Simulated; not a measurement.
# C₂H₇BFN: single points with varied inputs, part 2 of 2

Gaussian basis; the settings change from run to run. Earlier steps stand in the parts before.

**7. wB97X-V/ANO-RCC-VTZP**

Options: multiplicity 3.

The input, in.yaml:

```yaml
crystal:
  periodic: [false, false, false]
  atoms:
    - {symbol: C, position_ang: [-0.787818, 1.088536, 0.184436]}
    - {symbol: N, position_ang: [0.149100, 0.026473, -0.084248]}
    - {symbol: C, position_ang: [-0.238758, -1.261172, 0.441233]}
    - {symbol: B, position_ang: [1.326209, 0.239258, -0.793109]}
    - {symbol: F, position_ang: [2.166693, -0.781327, -1.017897]}
    - {symbol: H, position_ang: [-0.925399, 1.228399, 1.263029]}
    - {symbol: H, position_ang: [-0.423028, 2.022669, -0.241831]}
    - {symbol: H, position_ang: [-1.769243, 0.867034, -0.251025]}
    - {symbol: H, position_ang: [-0.350460, -1.219701, 1.530744]}
    - {symbol: H, position_ang: [-1.198177, -1.581299, 0.019053]}
    - {symbol: H, position_ang: [0.515517, -2.007061, 0.196679]}
    - {symbol: H, position_ang: [1.612163, 1.323093, -1.213065]}
basis:
  gaussian: {orbitals: ANO-RCC-VTZP}
magnetization: {spin_polarized: true, initial_magnetization: 2}
hamiltonian: {xc: {name: wB97X-V}}
output: {forces: true}
```

On the command line:

```console
dft run in.yaml --threads 4 --pin off --events-out ev --progress --plain --max-ram 10444MiB
```

What it wrote, shortened:

```text
Functional definition: wB97X-V
  name "wB97X-V"
  cite "Mardirossian & Head-Gordon, Phys. Chem. Chem. Phys. 16, 9904 (2014) doi:10.1039/C3CP54374A"
  cite "Becke, J. Chem. Phys. 107, 8554 (1997) doi:10.1063/1.475007"
  cite "Vydrov & Van Voorhis, J. Chem. Phys. 133, 244103 (2010) doi:10.1063/1.3521275"
[...]
      + integral(e_c_pw_opposite_spin*poly(b97_u_opposite, cos0, cos1)) + vv10(b, c)
1557 factors; their error is unknown
433 factors; integrals over basis functions are off by at most 7.6e-6 eV
[...]
mean field -7072.92055017 eV, -259.9250360211 hartree, gradient 3.1e-6 eV, S^2 2.007034; 2 other end points of the search recorded, 0 dependent functions left out
[...]
reference -7072.92055292 eV, -259.9250361221 hartree; 21, 19 occupied and 227, 229 virtual orbitals, 1557 factors
Total energy: -7072.92055292 eV, -259.9250361221 hartree
Relativity: scalar
[...]
Atom 2 at    -0.238758    -1.261172     0.441233 Å, force     0.476496    -0.063021    -0.254192 eV/Å
Atom 3 at     1.326209     0.239258    -0.793109 Å, force     5.429632     3.417354    -3.854118 eV/Å
Atom 4 at     2.166693    -0.781327    -1.017897 Å, force     0.591638    -1.778569     0.096260 eV/Å
Atom 5 at    -0.925399     1.228399     1.263029 Å, force     0.104138    -0.225593     0.058784 eV/Å
Atom 6 at    -0.423028     2.022669    -0.241831 Å, force     0.117198    -0.120834    -0.036742 eV/Å
Atom 7 at    -1.769243     0.867034    -0.251025 Å, force     0.053101    -0.247456    -0.034627 eV/Å
Atom 8 at    -0.350460    -1.219701     1.530744 Å, force    -0.039320     0.199300     0.057687 eV/Å
Atom 9 at    -1.198177    -1.581299     0.019053 Å, force    -0.107351     0.170660    -0.062570 eV/Å
Atom 10 at     0.515517    -2.007061     0.196679 Å, force     0.053590     0.101674    -0.053507 eV/Å
Atom 11 at     1.612163     1.323093    -1.213065 Å, force    -0.259806     0.032602     0.137010 eV/Å
Dipole moment:    -1.100621    -0.185676     0.659678 e Å
```

Run time: 30 s. Hardware: 4 threads of Intel Xeon 6975P-C, shared host; peak memory 1.4 GiB.

Largest force 8.300 eV/Å, dipole 6.23 D, ⟨S²⟩ 2.007.

**8. RPBE/6-31G**

Set apart from the defaults: charge +1, multiplicity 2.

in.yaml, as its differences from that of step 7:

```diff
@@ -16,5 +16,6 @@
 basis:
-  gaussian: {orbitals: ANO-RCC-VTZP}
-magnetization: {spin_polarized: true, initial_magnetization: 2}
-hamiltonian: {xc: {name: wB97X-V}}
+  gaussian: {orbitals: 6-31G}
+total_charge: 1
+magnetization: {spin_polarized: true, initial_magnetization: 1}
+hamiltonian: {xc: {name: RPBE}}
 output: {forces: true}
```

Launched as before.

What it wrote, shortened:

```text
Functional definition: RPBE
  name "RPBE"
  cite "Hammer, Hansen & Nørskov, Phys. Rev. B 59, 7413 (1999) doi:10.1103/PhysRevB.59.7413"
  cite "Perdew, Burke & Ernzerhof, Phys. Rev. Lett. 77, 3865 (1996) doi:10.1103/PhysRevLett.77.3865"
[...]
811 factors; integrals over basis functions are off by at most 2.3e-4 eV
[...]
mean field -7062.68697692 eV, -259.5489591407 hartree, gradient 4.7e-5 eV, S^2 0.752325; 1 other end points of the search recorded, 0 dependent functions left out
[...]
reference -7062.68700043 eV, -259.5489600047 hartree; 20, 19 occupied and 39, 40 virtual orbitals, 811 factors
Total energy: -7062.68700043 eV, -259.5489600047 hartree
Atom 0 at    -0.787818     1.088536     0.184436 Å, force     0.350918     1.126011    -0.461958 eV/Å
Atom 1 at     0.149100     0.026473    -0.084248 Å, force    -3.738412    -0.944250     2.314973 eV/Å
Atom 2 at    -0.238758    -1.261172     0.441233 Å, force     0.679444    -0.931817    -0.160743 eV/Å
Atom 3 at     1.326209     0.239258    -0.793109 Å, force     3.510110     2.073148    -2.458896 eV/Å
Atom 4 at     2.166693    -0.781327    -1.017897 Å, force     0.408816    -0.944064    -0.001891 eV/Å
Atom 5 at    -0.925399     1.228399     1.263029 Å, force    -0.166172    -0.105501     0.478265 eV/Å
Atom 6 at    -0.423028     2.022669    -0.241831 Å, force     0.055170     0.296297    -0.102480 eV/Å
Atom 7 at    -1.769243     0.867034    -0.251025 Å, force    -0.460243    -0.230994    -0.050164 eV/Å
Atom 8 at    -0.350460    -1.219701     1.530744 Å, force    -0.210782     0.096822     0.450563 eV/Å
Atom 9 at    -1.198177    -1.581299     0.019053 Å, force    -0.501098    -0.026224    -0.066410 eV/Å
Atom 10 at     0.515517    -2.007061     0.196679 Å, force     0.203276    -0.279166    -0.045789 eV/Å
Atom 11 at     1.612163     1.323093    -1.213065 Å, force    -0.131027    -0.130262     0.104529 eV/Å
Dipole moment:    -0.804359     0.196054     0.402432 e Å
```

Run time: 0.8 s. Hardware: 4 threads of Intel Xeon 6975P-C, shared host.

Largest force 4.761 eV/Å, ⟨S²⟩ 0.752.

**9. PBE0-DH/def2-SVPD**

Set apart from the defaults: unrestricted orbitals, atoms shaken by 0.15 Å.

The input, in.yaml:

```yaml
crystal:
  periodic: [false, false, false]
  atoms:
    - {symbol: C, position_ang: [-0.659426, 1.092480, 0.211339]}
    - {symbol: N, position_ang: [0.174460, -0.052859, 0.139635]}
    - {symbol: C, position_ang: [-0.353949, -1.489745, 0.001123]}
    - {symbol: B, position_ang: [1.264947, 0.452589, -0.655347]}
    - {symbol: F, position_ang: [2.164887, -0.766888, -1.014636]}
    - {symbol: H, position_ang: [-1.091049, 1.098653, 1.155964]}
    - {symbol: H, position_ang: [-0.491934, 1.998102, -0.356964]}
    - {symbol: H, position_ang: [-1.956563, 1.092981, -0.247325]}
    - {symbol: H, position_ang: [-0.115945, -1.177060, 1.709592]}
    - {symbol: H, position_ang: [-1.050325, -1.488364, 0.234074]}
    - {symbol: H, position_ang: [0.488231, -1.625947, 0.343082]}
    - {symbol: H, position_ang: [1.749370, 1.291566, -0.982147]}
basis:
  gaussian: {orbitals: def2-SVPD}
magnetization: {spin_polarized: true, initial_magnetization: 0}
hamiltonian: {xc: {name: PBE0-DH}}
output: {forces: true}
```

Launched as before.

What it wrote, shortened:

```text
Functional definition: PBE0-DH
  name "PBE0-DH"
  cite "Brémond & Adamo, J. Chem. Phys. 135, 024106 (2011) doi:10.1063/1.3604569"
  cite "Perdew, Burke & Ernzerhof, Phys. Rev. Lett. 77, 3865 (1996) doi:10.1103/PhysRevLett.77.3865"
[...]
1571 factors; integrals over basis functions are off by at most 1.1e-3 eV
[...]
mean field -7042.42350347 eV, -258.8042902263 hartree, gradient 2.9e-6 eV, S^2 0.639670; 3 other end points of the search recorded, 0 dependent functions left out
5 core orbitals not correlated: weight in the atoms' cores, before any rotation towards them, 1.000 or more for the frozen orbitals, at most 0.000 for the correlated occupied ones
reference -7042.42353004 eV, -258.8042912030 hartree; 15, 15 occupied and 139, 139 virtual orbitals, 1571 factors
second order -25.89933114 eV of doubles, -0.00000000 eV of singles
[...]
Atom 2 at    -0.353949    -1.489745     0.001123 Å, force    31.171958     7.484275   -11.381259 eV/Å
Atom 3 at     1.264947     0.452589    -0.655347 Å, force    -0.390362   -11.764343     2.178931 eV/Å
Atom 4 at     2.164887    -0.766888    -1.014636 Å, force    -1.941069     2.887949     0.595042 eV/Å
Atom 5 at    -1.091049     1.098653     1.155964 Å, force    -0.099746     1.474350     2.702041 eV/Å
Atom 6 at    -0.491934     1.998102    -0.356964 Å, force     1.197517     0.401922     0.596558 eV/Å
Atom 7 at    -1.956563     1.092981    -0.247325 Å, force     3.488926    -1.125205     0.281167 eV/Å
Atom 8 at    -0.115945    -1.177060     1.709592 Å, force    -0.648421    -0.891498    -0.468919 eV/Å
Atom 9 at    -1.050325    -1.488364     0.234074 Å, force   -37.967327    -1.424720    11.615867 eV/Å
Atom 10 at     0.488231    -1.625947     0.343082 Å, force     9.133380    -6.108957     2.823390 eV/Å
Atom 11 at     1.749370     1.291566    -0.982147 Å, force     2.323623     6.036138    -1.752096 eV/Å
Dipole moment:    -0.538215     0.372750     0.189104 e Å
```

Wall time 11 s (4 threads of Intel Xeon 6975P-C, shared host); peak memory 0.95 GiB.

Largest force 39.730 eV/Å, dipole 3.27 D, ⟨S²⟩ 0.640. The spin excess of 0.64 shows a contaminated determinant.

**10. PBE-QIDH/6-31++G****

Set apart from the defaults: the search for lower states set to full.

The input, in.yaml:

```yaml
crystal:
  periodic: [false, false, false]
  atoms:
    - {symbol: C, position_ang: [-0.787818, 1.088536, 0.184436]}
    - {symbol: N, position_ang: [0.149100, 0.026473, -0.084248]}
    - {symbol: C, position_ang: [-0.238758, -1.261172, 0.441233]}
    - {symbol: B, position_ang: [1.326209, 0.239258, -0.793109]}
    - {symbol: F, position_ang: [2.166693, -0.781327, -1.017897]}
    - {symbol: H, position_ang: [-0.925399, 1.228399, 1.263029]}
    - {symbol: H, position_ang: [-0.423028, 2.022669, -0.241831]}
    - {symbol: H, position_ang: [-1.769243, 0.867034, -0.251025]}
    - {symbol: H, position_ang: [-0.350460, -1.219701, 1.530744]}
    - {symbol: H, position_ang: [-1.198177, -1.581299, 0.019053]}
    - {symbol: H, position_ang: [0.515517, -2.007061, 0.196679]}
    - {symbol: H, position_ang: [1.612163, 1.323093, -1.213065]}
basis:
  gaussian: {orbitals: "6-31++G**"}
hamiltonian: {xc: {name: PBE-QIDH}}
scf: {lower_state_search: full}
```

Same command.

What it wrote, shortened:

```text
Functional definition: PBE-QIDH
  name "PBE-QIDH"
  cite "Brémond, Sancho-García, Pérez-Jiménez & Adamo, J. Chem. Phys. 141, 031101 (2014) doi:10.1063/1.4890314"
  cite "Perdew, Burke & Ernzerhof, Phys. Rev. Lett. 77, 3865 (1996) doi:10.1103/PhysRevLett.77.3865"
[...]
1223 factors; integrals over basis functions are off by at most 1.1e-3 eV
[...]
mean field -7056.21671845 eV, -259.3111815274 hartree, gradient 4.3e-6 eV, S^2 0.000000; 0 other end points of the search recorded, 0 dependent functions left out
5 core orbitals not correlated: weight in the atoms' cores, before any rotation towards them, 1.000 or more for the frozen orbitals, at most 0.000 for the correlated occupied ones
reference -7056.21674765 eV, -259.3111826008 hartree; 15, 15 occupied and 117, 117 virtual orbitals, 1223 factors
second order -22.29846453 eV of doubles, -0.00000000 eV of singles
Total energy: -7063.64956917 eV, -259.5843337532 hartree
```

Run time: 1.4 s. Hardware: 4 threads of Intel Xeon 6975P-C, shared host.

**11. The runs in one table**

```
               level  charge  multiplicity  geometry  functions  energy (eV)   time
     wPBEh/def2-TZVP       0             1   relaxed        197    -7069.327  1.9 s
    B97/x2c-TZVPPall       0             1   relaxed        253    -7078.676  4.2 s
      PBE/def2-mTZVP       0             1   relaxed        116    -7067.719  1.2 s
       BCCD(T)/6-31G       0             1   relaxed         59    -7044.940  1.4 s
   r2SCANh/6-31++G**      -1             2   relaxed        137    -7069.442   14 s
wB97X-V/ANO-RCC-VTZP       0             3   relaxed        248    -7072.921   30 s
          RPBE/6-31G       1             2   relaxed         59    -7062.687  0.8 s
   PBE0-DH/def2-SVPD       0             1    shaken        159    -7045.661   11 s
  PBE-QIDH/6-31++G**       0             1   relaxed        137    -7063.650  1.4 s
```

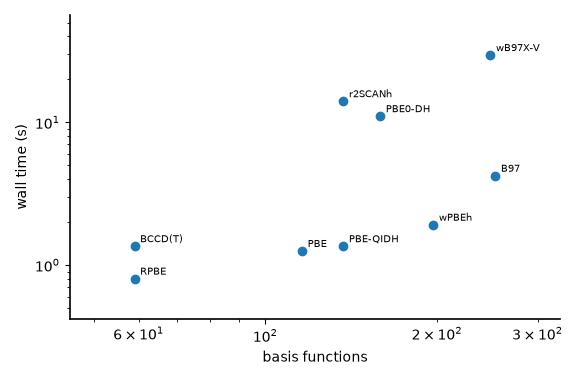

Wall time against the number of basis functions (shared host).

**12. Summary of results**

What follows sums up all 2 parts.

| quantity | value |
| --- | --- |
| runs | 9 |
| quickest | RPBE/6-31G, 0.8 s |
| slowest | wB97X-V/ANO-RCC-VTZP, 30 s |
| spread of total energies, same state and geometry | 33.7 eV |
| dipole, same state and geometry | 2.35 to 2.41 D |

In words: Run time spans a factor of 37, from RPBE/6-31G to wB97X-V/ANO-RCC-VTZP. The jobs differ in tasks and options as well as level. The totals spread over 34 eV; they can't be compared across methods or bases. At the PBE0-D4/def2-TZVP geometry and in the same state, the sound runs without point charges leave forces up to 0.69 eV/Å (PBE/def2-mTZVP), against 39.7 eV/Å where the atoms were moved. At that geometry and state the dipole changes by 3 % between the lowest and highest value.
